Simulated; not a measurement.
## C: geometry relaxation

- system: C (P6₃/mmc, 4 atoms in the cell)
- method: DFT r2SCAN, scalar-relativistic, plane waves, PAW, no spin polarisation

The structure derives from an entry of the Crystallography Open Database. Figures and captions count atoms from 1; the log counts them from 0 in places.

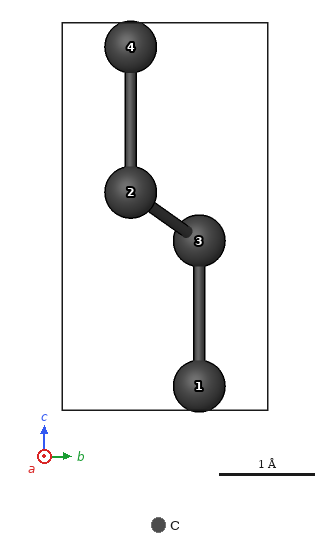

The input geometry (ball-and-stick view of the cell of the calculation, along the a axis; atoms are numbered from 1 in the order of the input).

### Key numbers

```csv
quantity,value
outcome,converged
space group (tolerance 0.01 Å),P6₃/mmc (194)
electrons treated,16
free energy,−1006.0843 eV
Fermi energy,15.944 eV
gap on the k-point mesh,3.46 eV
pressure,14.00 GPa
final volume,21.97 Å³
largest force (length of the vector) at the end,0.025 eV/Å
final cell,"a = 2.479 Å, b = 2.479 Å, c = 4.128 Å, α = 90.00°, β = 90.00°, γ = 120.00°"
hardware,"1 thread of Arm Neoverse V2, 24 GiB of memory available, shared host"
wall time,8.9 s
peak memory,0.33 GiB
```

### Notes

The cell was relaxed to the target pressure of the input; what is minimised is then the enthalpy E + pV.

### Input file
```yaml
crystal:
  lattice:
    - [2.5221, 0.0, 0.0]
    - [-1.26105, 2.1842026709, 0.0]
    - [0.0, 0.0, 4.1186]
  atoms:
    - { symbol: C, position: [0.3333333333, 0.6666666667, 0.0625] }
    - { symbol: C, position: [0.6666666667, 0.3333333333, 0.5625] }
    - { symbol: C, position: [0.3333333333, 0.6666666667, 0.4375] }
    - { symbol: C, position: [0.6666666667, 0.3333333333, 0.9375] }
basis:
  ecutwfc: 500
kpoints:
  mp_grid: { grid: [9, 9, 6] }
hamiltonian:
  xc: r2scan
scf:
  occupations: { method: gaussian, width: 0.1 }
output:
  forces: true
  stress: true
  eigenvalues: true
relax:
  adjacent_minimum: "off"
  f_tol: 0.05
  max_steps: 60
  cell: { stress_tol: 0.3, p_target: 14.0 }
```

Run as:
```bash
dft run input.yaml --threads 1 --pin off --max-ram 2560MiB --backend cpu --events-out ev --progress --plain --runs-dir out
```

### Log
```
Engine: dft, aarch64-unknown-linux-gnu
Pseudopotentials: kind: paw
Pseudopotential: C, paw, valence charge 4, recommended cutoff 500 eV (meta_gga), C.paw
Functional definition: r2SCAN
  parameter k0 = 0.174
  parameter k1 = 0.065
  parameter a1 = 4.9479
  exchange = r2scan_x(k0 = k0, k1 = k1, a1 = a1)
  correlation = r2scan_c
Crystal: 4 atoms, lattice volume = 22.688 Å³
Basis set: ecut = 500 eV, 573 PW (Γ), exchange–correlation on 80×80×128 points (64 copies of the dense FFT grid, shifted against one another)
Bands: 12, of which v1, the nominal top of the filled ones, is band 8 counted from 1 (7 counted from 0)
Symmetry: 24 space group operations
Space group: P63/mmc (ITA 194), of the structure as read, at distance tolerance 2.8e-5 Å
k-points: 48 of 486
Non-local potential: C, projectors of the file, l = 0: 2, l = 1: 2, l = 2: 1
PAW form: soft (Blöchl's): semilocal exchange-correlation on the pseudo side does not see the compensation charge
PAW frozen core: C, regenerated for the run's functional (the file was generated under x = pbe(κ = 0.804, μ = 0.2195149727645171), c = pbe(β = 0.06672455060314922))
PAW one-centre angular grid: C, 302 points (default); XC on 239 of its mesh's 2573 points in the sphere
Initial density: superposition of atomic densities (neutral atoms: chi_scale 0, normalization atom), corrected by the library's trained network
Initial wavefunctions: pseudopotential atomic-orbital guess
Functional: x = r2scan, c = r2scan; τ floored in thin density (d = 2e-4 eV/Å³)
SCF iter   1: F=—  HF=-1005.975303 eV  |F-HF|=—  |Δ(HF+E_count)|=         —  Δρ=9.75e-3  dr2=7.22e-3  dr2_τ=7.59e-1  ethr=1.77e-3  ⟨swp⟩=5.7  Hψ=3385  notcnv=0
preconditioner: auto → none  [insulator: Δε(μ)=3.617 eV  Ē_g=17.915 eV  σ=0.100 eV  W_gap=1.00  n_scr=2 (ndim 8)  ℏωp=31.2 eV  f_vac=0.000  D(μ)=0.00/eV (n_scr^D=0)  ε∞_Penn≈4.0]
SCF iter   2: F=—  HF=-1006.087594 eV  |F-HF|=—  |Δ(HF+E_count)|=   1.12e-1  Δρ=5.83e-3  dr2=2.34e-3  dr2_τ=1.33e-4  ethr=4.51e-5  ⟨swp⟩=2.0  Hψ=1536  notcnv=0
SCF iter   3: F=—  HF=-1006.087598 eV  |F-HF|=—  |Δ(HF+E_count)|=   4.04e-6  Δρ=1.06e-3  dr2=8.11e-5  dr2_τ=1.80e-5  ethr=1.46e-5  ⟨swp⟩=2.1  Hψ=954  notcnv=0
SCF iter   4: F=—  HF=-1006.087621 eV  |F-HF|=—  |Δ(HF+E_count)|=   2.36e-5  Δρ=1.43e-4  dr2=1.28e-6  dr2_τ=1.37e-7  ethr=5.07e-7  ⟨swp⟩=2.0  Hψ=938  notcnv=0
iter 5 did not close the SCF: its close was put off for the readings that it lacked (scf_convergence_deferred on its scf_iter line)
SCF iter   5: F=-1006.087623 eV  HF=-1006.087623 eV  |F-HF|=4.86e-8  |Δ(HF+E_count)|=   1.53e-6  Δρ=2.80e-5  dr2=5.17e-8  dr2_τ=7.91e-9  ethr=7.97e-9  ⟨swp⟩=2.4  Hψ=972  notcnv=0
SCF iter   6: F=-1006.087623 eV  HF=-1006.087623 eV  |F-HF|=1.13e-10  |Δ(HF+E_count)|=   5.34e-8  Δρ=1.60e-6  dr2=1.78e-10  dr2_τ=2.36e-11  ethr=3.23e-10  ⟨swp⟩=2.8  Hψ=2191  notcnv=0
SCF 1 converged in 6 iterations: F = -1006.087623 eV  dr2 = 1.78e-10
  greatest PAW one-centre occupation: 0.659 electrons in one spin orbital (limit 2), on the C atom at site 3 (counted from 0), in its partial waves of l = 0
relax step   1: F+E_penalty+E_count = -1006.08762275 eV  Δ(F+E_penalty+E_count) = +0.000e0 eV  max|allowed force component| = 6.061e-2 eV/Å  Δτ_max = 0.0000 Å  P = -0.963 GPa  Ω = 22.688 Å³  (6 SCF iters, dr2 threshold 1.00e-7 eV, accepted)
Crystal: 4 atoms, lattice volume = 22.210 Å³
Basis set: ecut = 500 eV, 549 PW (Γ), exchange–correlation on 80×80×128 points (64 copies of the dense FFT grid, shifted against one another)
Initial density: handed on by an earlier stage of this run
Initial wavefunctions: those handed on with the density
iter 1 solved again at ethr=3.76e-5 eV; its pass at ethr=3.10e-3 eV (dr2=6.01e-3 eV) is discarded
SCF iter   1: F=—  HF=-1006.084555 eV  |F-HF|=—  |Δ(HF+E_count)|=         —  Δρ=6.79e-3  dr2=6.35e-3  dr2_τ=7.39e-3  ethr=3.76e-5  ⟨swp⟩=1.4  Hψ=4584  notcnv=0
preconditioner: auto → none  [insulator: Δε(μ)=3.226 eV  Ē_g=18.159 eV  σ=0.100 eV  W_gap=1.00  n_scr=2 (ndim 8)  ℏωp=31.5 eV  f_vac=0.000  D(μ)=0.00/eV (n_scr^D=0)  ε∞_Penn≈4.0]
SCF iter   2: F=—  HF=-1006.090142 eV  |F-HF|=—  |Δ(HF+E_count)|=   5.59e-3  Δρ=3.04e-3  dr2=1.14e-3  dr2_τ=4.46e-5  ethr=3.76e-5  ⟨swp⟩=2.0  Hψ=960  notcnv=0
SCF iter   3: F=—  HF=-1006.090192 eV  |F-HF|=—  |Δ(HF+E_count)|=   4.95e-5  Δρ=3.05e-4  dr2=5.76e-6  dr2_τ=5.73e-7  ethr=7.11e-6  ⟨swp⟩=2.6  Hψ=958  notcnv=0
SCF iter   4: F=—  HF=-1006.090198 eV  |F-HF|=—  |Δ(HF+E_count)|=   6.67e-6  Δρ=6.22e-5  dr2=2.36e-7  dr2_τ=3.37e-8  ethr=2.50e-9  ⟨swp⟩=7.2  Hψ=3156  notcnv=0
SCF iter   5: F=-1006.090199 eV  HF=-1006.090199 eV  |F-HF|=2.90e-9  |Δ(HF+E_count)|=   2.76e-7  Δρ=6.54e-6  dr2=4.99e-9  dr2_τ=4.81e-10  ethr=1.47e-9  ⟨swp⟩=2.6  Hψ=2220  notcnv=0
SCF 2 converged in 5 iterations: F = -1006.090199 eV  dr2 = 4.99e-9
  greatest PAW one-centre occupation: 0.663 electrons in one spin orbital (limit 2), on the C atom at site 3 (counted from 0), in its partial waves of l = 0
relax step   2: F+E_penalty+E_count = -1006.09019870 eV  Δ(F+E_penalty+E_count) = -2.576e-3 eV  max|allowed force component| = 5.637e-1 eV/Å  Δτ_max = 0.0085 Å  P = +8.296 GPa  Ω = 22.210 Å³  energy of the carried Pulay correction = +2.240e-4 eV  (5 SCF iters, dr2 threshold 4.00e-7 eV, accepted)
Crystal: 4 atoms, lattice volume = 22.067 Å³
iter 1 solved again at ethr=4.27e-6 eV; its pass at ethr=3.10e-3 eV (dr2=6.84e-4 eV) is discarded
SCF iter   1: F=—  HF=-1006.090801 eV  |F-HF|=—  |Δ(HF+E_count)|=         —  Δρ=2.11e-3  dr2=6.39e-4  dr2_τ=9.33e-4  ethr=4.27e-6  ⟨swp⟩=2.3  Hψ=4392  notcnv=0
preconditioner: auto → none  [insulator: Δε(μ)=3.367 eV  Ē_g=18.232 eV  σ=0.100 eV  W_gap=1.00  n_scr=2 (ndim 8)  ℏωp=31.6 eV  f_vac=0.000  D(μ)=0.00/eV (n_scr^D=0)  ε∞_Penn≈4.0]
SCF iter   2: F=—  HF=-1006.091314 eV  |F-HF|=—  |Δ(HF+E_count)|=   5.13e-4  Δρ=9.36e-4  dr2=1.15e-4  dr2_τ=4.81e-6  ethr=4.00e-6  ⟨swp⟩=2.0  Hψ=960  notcnv=0
SCF iter   3: F=—  HF=-1006.091322 eV  |F-HF|=—  |Δ(HF+E_count)|=   8.45e-6  Δρ=8.47e-5  dr2=3.85e-7  dr2_τ=5.60e-8  ethr=2.50e-9  ⟨swp⟩=5.4  Hψ=3495  notcnv=0
SCF iter   4: F=-1006.091323 eV  HF=-1006.091323 eV  |F-HF|=3.79e-8  |Δ(HF+E_count)|=   3.39e-7  Δρ=2.21e-5  dr2=2.10e-8  dr2_τ=2.88e-9  ethr=2.40e-9  ⟨swp⟩=2.5  Hψ=2208  notcnv=0
SCF 3 converged in 4 iterations: F = -1006.091323 eV  dr2 = 2.10e-8
  greatest PAW one-centre occupation: 0.664 electrons in one spin orbital (limit 2), on the C atom at site 3 (counted from 0), in its partial waves of l = 0
relax step   3: F+E_penalty+E_count = -1006.09132282 eV  Δ(F+E_penalty+E_count) = -1.124e-3 eV  max|allowed force component| = 2.415e-1 eV/Å  Δτ_max = 0.0041 Å  P = +11.616 GPa  Ω = 22.067 Å³  energy of the carried Pulay correction = +2.916e-4 eV  (4 SCF iters, dr2 threshold 4.00e-7 eV, accepted)
Crystal: 4 atoms, lattice volume = 21.967 Å³
iter 1 solved again at ethr=2.49e-6 eV; its pass at ethr=3.10e-3 eV (dr2=3.99e-4 eV) is discarded
SCF iter   1: F=—  HF=-1006.084571 eV  |F-HF|=—  |Δ(HF+E_count)|=         —  Δρ=1.54e-3  dr2=3.69e-4  dr2_τ=5.85e-4  ethr=2.49e-6  ⟨swp⟩=2.1  Hψ=4099  notcnv=0
preconditioner: auto → none  [insulator: Δε(μ)=3.477 eV  Ē_g=18.284 eV  σ=0.100 eV  W_gap=1.00  n_scr=2 (ndim 8)  ℏωp=31.7 eV  f_vac=0.000  D(μ)=0.00/eV (n_scr^D=0)  ε∞_Penn≈4.0]
SCF iter   2: F=—  HF=-1006.084763 eV  |F-HF|=—  |Δ(HF+E_count)|=   1.92e-4  Δρ=6.64e-4  dr2=6.40e-5  dr2_τ=1.90e-6  ethr=2.31e-6  ⟨swp⟩=2.0  Hψ=922  notcnv=0
SCF iter   3: F=-1006.084759 eV  HF=-1006.084759 eV  |F-HF|=1.29e-7  |Δ(HF+E_count)|=   3.80e-6  Δρ=5.51e-5  dr2=2.37e-7  dr2_τ=3.54e-8  ethr=2.50e-9  ⟨swp⟩=4.9  Hψ=3439  notcnv=0
SCF 4 converged in 3 iterations: F = -1006.084759 eV  dr2 = 2.37e-7
  greatest PAW one-centre occupation: 0.665 electrons in one spin orbital (limit 2), on the C atom at site 3 (counted from 0), in its partial waves of l = 0
relax step   4: F+E_penalty+E_count = -1006.08475949 eV  Δ(F+E_penalty+E_count) = +6.563e-3 eV  max|allowed force component| = 2.482e-2 eV/Å  Δτ_max = 0.0026 Å  P = +13.973 GPa  Ω = 21.967 Å³  energy of the carried Pulay correction = +3.395e-4 eV  (3 SCF iters, dr2 threshold 4.00e-7 eV, accepted)
Initial wavefunctions: pseudopotential atomic-orbital guess (no wavefunctions were taken with the density)
iter 1 solved again at ethr=1.79e-8 eV; its pass at ethr=3.10e-3 eV (dr2=2.86e-6 eV) is discarded
SCF iter   1: F=—  HF=-1006.084336 eV  |F-HF|=—  |Δ(HF+E_count)|=         —  Δρ=1.01e-4  dr2=3.31e-7  dr2_τ=5.38e-7  ethr=1.79e-8  ⟨swp⟩=3.6  Hψ=5271  notcnv=0
preconditioner: auto → none  [insulator: Δε(μ)=3.463 eV  Ē_g=18.282 eV  σ=0.100 eV  W_gap=1.00  n_scr=2 (ndim 8)  ℏωp=31.7 eV  f_vac=0.000  D(μ)=0.00/eV (n_scr^D=0)  ε∞_Penn≈4.0]
SCF iter   2: F=—  HF=-1006.084339 eV  |F-HF|=—  |Δ(HF+E_count)|=   2.88e-6  Δρ=5.18e-5  dr2=8.30e-8  dr2_τ=3.06e-8  ethr=2.07e-9  ⟨swp⟩=2.2  Hψ=954  notcnv=0
SCF iter   3: F=-1006.084340 eV  HF=-1006.084340 eV  |F-HF|=2.23e-10  |Δ(HF+E_count)|=   2.85e-7  Δρ=1.72e-6  dr2=1.60e-10  dr2_τ=5.98e-11  ethr=9.00e-12  ⟨swp⟩=4.5  Hψ=2869  notcnv=0
SCF 5 converged in 3 iterations: F = -1006.084340 eV  dr2 = 1.60e-10
relax step   5: F+E_penalty+E_count = -1006.08433964 eV  Δ(F+E_penalty+E_count) = +4.199e-4 eV  max|allowed force component| = 2.467e-2 eV/Å  Δτ_max = 0.0000 Å  P = +13.997 GPa  Ω = 21.967 Å³  stress off target by 2.73e-1 GPa  SCF on the basis re-selected at this cell (its energy is not comparable with the rows above)  (3 SCF iters)
```

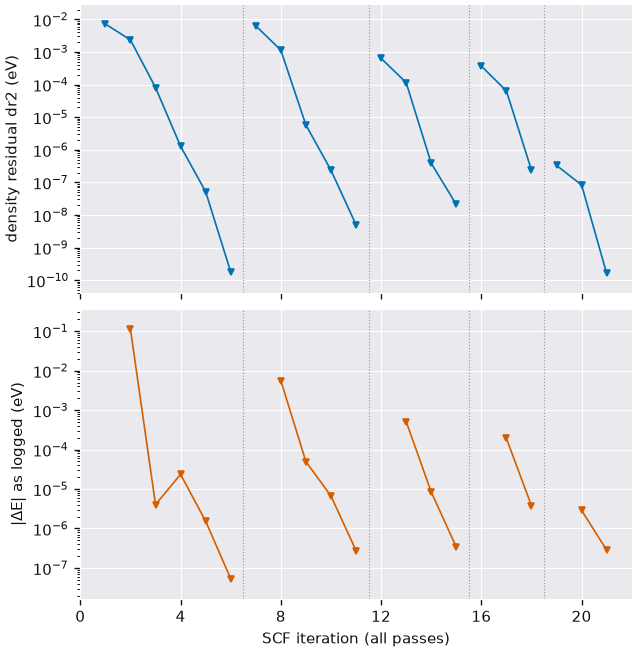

Convergence of the self-consistent field: density residual dr2 and size of the energy change against the SCF iteration. The dotted lines part the SCF passes of the relaxation: geometry steps, rejected trials and re-solves on a re-selected basis. The 5 passes take 3 to 6 iterations each, 21 in all.

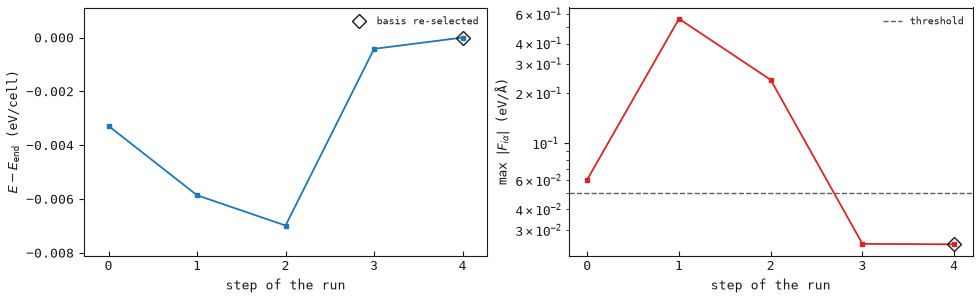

Progress of the relaxation, step by step (the first geometry is step 0 here and step 1 in the log).

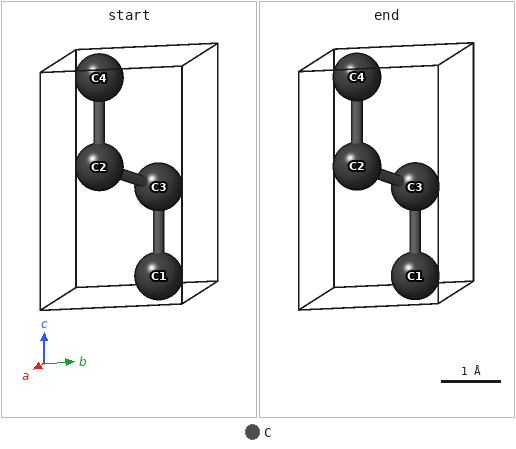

Before (left) and after (right) the relaxation, at one scale (ball-and-stick view of the cell of the calculation, seen slightly off an axis). The energy rises by 2.9 meV per cell of the calculation in 3 geometry steps. With the target pressure of 14 GPa, the enthalpy E + pV changes by −60.2 meV per cell of the calculation. The largest force component goes from 0.061 to 0.025 eV/Å. The pressure goes from −0.96 to 14.00 GPa. The atoms keep their places relative to the cell (all moves are under 0.005 Å). The drawn cell changes as follows: a = b 2.522 → 2.479 Å (−1.7 %), c 4.119 → 4.128 Å (+0.2 %); the volume changes by −3.2 %. Among the contacts that change: C1–C4 1.544 → 1.523 Å. The space group stays P6_3/mmc (No. 194). A last SCF at the same geometry on a re-selected plane-wave basis shifts the energy by +0.4 meV per cell of the calculation. (Atoms are counted from 1 in the order of the input.)

```
basis re-selected at this cell: Δ(F+E_penalty+E_count) = +4.199e-4 eV, ΔP = +0.024 GPa vs the last step (what re-selecting the basis moved, of the pressure what is left beyond the Pulay correction that the steps carried, after the strain that the cell walked since its last selection, with what the two solves' SCF thresholds leave and, on support functions, any second-order correction that the steps lacked; it is no measure of the basis error at this ecutwfc). This SCF's stress stands 2.73e-1 GPa from its target on what of the cell is left free (relax.cell.stress_tol is 3.00e-1 GPa) and its largest allowed force component is 2.47e-2 eV/Å (relax.f_tol is 5.00e-2 eV/Å): within both
SCF converged after 3 iterations
Free energy (F): -1006.084340 eV
Harris-Foulkes:  -1006.084340 eV  (|F-HF|=2.23e-10)
Internal energy: -1006.084340 eV  (E = F + TS)
E sigma→0 (E₀):  -1006.084340 eV
Fermi energy:    15.944182 eV
--- Per-component energies (eV) ---
  E_band       = 66.734113
  E_kinetic    = 372.987650
  E_local      = -239.558277  (includes V_loc(G=0)·N_el)
  E_nonlocal   = 105.962577
  E_hartree    = 53.380036
  E_xc         = -192.972238
  E_vxc        = -266.732023  (∫ρ·V_xc dr)
  E_paw        = -403.259219  (= ΣΔE_a)
  E_vpaw       = -26.752861  (= ΣTr[D̂ρ^β])
  E_aug_tail   = 0.000017  (compensation charges beyond the density's cutoff)
  E_vtau       = 14.066908  (kinetic-family band-sum trace: ∫τ·v_τ [+ j·A + Jᵃ·Aᵃ] dr)
  E_ewald      = -702.525790
  E_core_change = -0.099095  (= ΣΔE_core)
  E_smearing   = -0.000000  (= −TS)
  E_closure    = -0.000000  (closes the sum)
  Σ components = -1006.084340   (vs F -1006.084340, Δ=0.00e0)
--- Forces (eV/Å), atoms counted from 1 ---
  atom   1  C      0.00000000    -0.00000000    -0.02466906
  atom   2  C      0.00000000     0.00000000    -0.02466906
  atom   3  C      0.00000000    -0.00000000     0.02466906
  atom   4  C     -0.00000000     0.00000000     0.02466906
  max |Σ_I F_I| component: 3.24e-17 eV/Å
--- Stress (GPa, compression-positive) ---
       13.858890      -0.000000      -0.000000
       -0.000000      13.858890       0.000000
       -0.000000       0.000000      14.272517
  P = ⅓ Tr σ = 13.9968 GPa (139.968 kbar)
--- Band table (eV; the first three rows and the last of 48) ---
  k-point 0: bands = ["-9.2657", "-3.3480", "-0.5492", "10.8331", "10.8331", "13.6453", "14.2124", "14.2124", "19.4768", "19.4768", "19.9259", "23.0394"]
  k-point 1: bands = ["-9.0656", "-4.5073", "0.9533", "10.9933", "10.9933", "12.3279", "13.8546", "13.8546", "19.8667", "19.8667", "20.6758", "23.0051"]
  k-point 2: bands = ["-8.4676", "-6.1299", "3.5865", "9.5977", "11.4588", "11.4588", "13.0500", "13.0500", "20.8017", "20.8017", "21.8033", "22.8693"]
  k-point 47: bands = ["-0.5474", "-0.5474", "0.6982", "0.6982", "3.9260", "3.9260", "9.4940", "9.4940", "22.2049", "22.2049", "23.8784", "23.8784"]
--- Relaxed structure (4 steps of the walk, 4 accepted, 1 SCFs on fresh bases) ---
  F+E_penalty+E_count = -1006.08433964 eV   max|allowed force component| = 2.467e-2 eV/Å   (the final SCF, on the basis selected at the relaxed cell)
  cell:  # Å, volume = 21.9666 Å³
    - [2.4788639590942765, -1.072377898650826e-35, 0.0]
    - [-1.2394319795471382, 2.1467591611013126, 0.0]
    - [0.0, 0.0, 4.1278776892619895]
  atoms:
    - { symbol: C, position: [0.33333333333333337, 0.6666666666666667, 0.06292111210495939] }
    - { symbol: C, position: [0.6666666666666667, 0.33333333333333337, 0.5629211121049593] }
    - { symbol: C, position: [0.33333333333333337, 0.6666666666666667, 0.4370788878950407] }
    - { symbol: C, position: [0.6666666666666667, 0.33333333333333337, 0.9370788878950409] }
```

### Trajectory as extended XYZ (Å, eV, eV/Å), 5 frames, from step=1 to step=5
```
4
Lattice="2.5221 0.0000 0.0000 -1.2611 2.1842 0.0000 0.0000 0.0000 4.1186" Properties=species:S:1:pos:R:3:forces:R:3 step=1 energy=-1006.08762 pressure_GPa=-0.96
C     0.0000    1.4561    0.2574    0.0000   0.0000   0.0606
C     1.2611    0.7281    2.3167    0.0000   0.0000   0.0606
C     0.0000    1.4561    1.8019    0.0000   0.0000  -0.0606
C     1.2611    0.7281    3.8612    0.0000   0.0000  -0.0606
4
Lattice="2.4817 0.0000 0.0000 -1.2409 2.1493 0.0000 0.0000 0.0000 4.1639" Properties=species:S:1:pos:R:3:forces:R:3 step=2 energy=-1006.09020 pressure_GPa=8.30
C     0.0000    1.4328    0.2688    0.0000   0.0000  -0.5637
C     1.2409    0.7164    2.3507    0.0000   0.0000  -0.5637
C     0.0000    1.4328    1.8131    0.0000   0.0000   0.5637
C     1.2409    0.7164    3.8951    0.0000   0.0000   0.5637
4
Lattice="2.4826 0.0000 0.0000 -1.2413 2.1500 0.0000 0.0000 0.0000 4.1343" Properties=species:S:1:pos:R:3:forces:R:3 step=3 energy=-1006.09132 pressure_GPa=11.62
C     0.0000    1.4333    0.2628    0.0000   0.0000  -0.2415
C     1.2413    0.7167    2.3299    0.0000   0.0000  -0.2415
C     0.0000    1.4333    1.8043    0.0000   0.0000   0.2415
C     1.2413    0.7167    3.8715    0.0000   0.0000   0.2415
4
Lattice="2.4789 0.0000 0.0000 -1.2394 2.1468 0.0000 0.0000 0.0000 4.1279" Properties=species:S:1:pos:R:3:forces:R:3 step=4 energy=-1006.08476 pressure_GPa=13.97
C     0.0000    1.4312    0.2597    0.0000   0.0000  -0.0248
C     1.2394    0.7156    2.3237    0.0000   0.0000  -0.0248
C     0.0000    1.4312    1.8042    0.0000   0.0000   0.0248
C     1.2394    0.7156    3.8681    0.0000   0.0000   0.0248
4
Lattice="2.4789 0.0000 0.0000 -1.2394 2.1468 0.0000 0.0000 0.0000 4.1279" Properties=species:S:1:pos:R:3:forces:R:3 step=5 energy=-1006.08434 pressure_GPa=14.00
C     0.0000    1.4312    0.2597    0.0000   0.0000  -0.0247
C     1.2394    0.7156    2.3237    0.0000   0.0000  -0.0247
C     0.0000    1.4312    1.8042    0.0000   0.0000   0.0247
C     1.2394    0.7156    3.8681    0.0000   0.0000   0.0247
```
